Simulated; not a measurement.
# How long are the bonds of Sn₀.₁₄₁Ge₀.₈₅₉?

A diamond-type alloy, Sn₀.₁₄₁Ge₀.₈₅₉, in a cell of 64 atoms, relaxed to a mean lattice constant of 5.888 Å. Computed with PBE (a plane-wave cutoff of 420 eV and 2 × 2 × 2 k-points). The mixed sites were filled at random, and cell and atoms were relaxed.

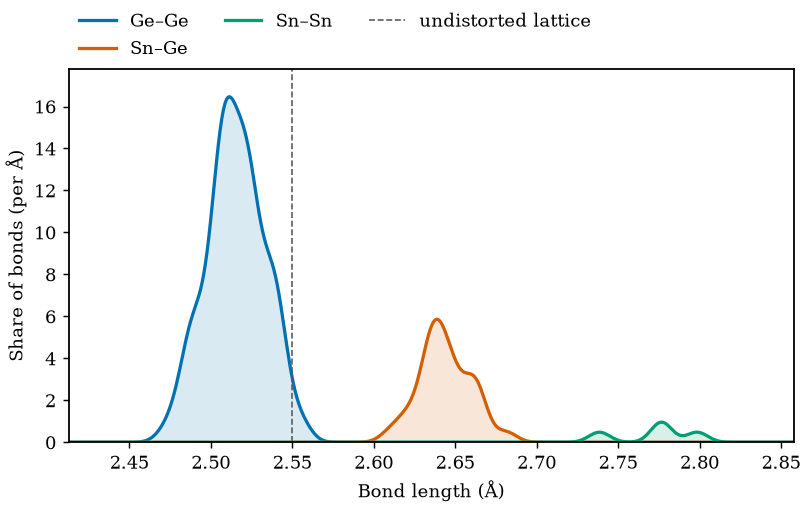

Ge–Ge bonds average 2.515 Å, Sn–Ge bonds 2.644 Å and Sn–Sn bonds 2.773 Å. On the undistorted lattice of this size all of them would measure 2.550 Å (dashed). Diffraction measures that mean lattice, while each kind of bond stays nearer to its own length. The curves are smoothed by 0.006 Å.

Measured cost: 7.2 s on 1 × NVIDIA GB200 with 32 threads of Arm Neoverse V2, shared host (cell relaxation, PBE, Sn9Ge55, 64 atoms, k-mesh 2×2×2, cutoff 420 eV).
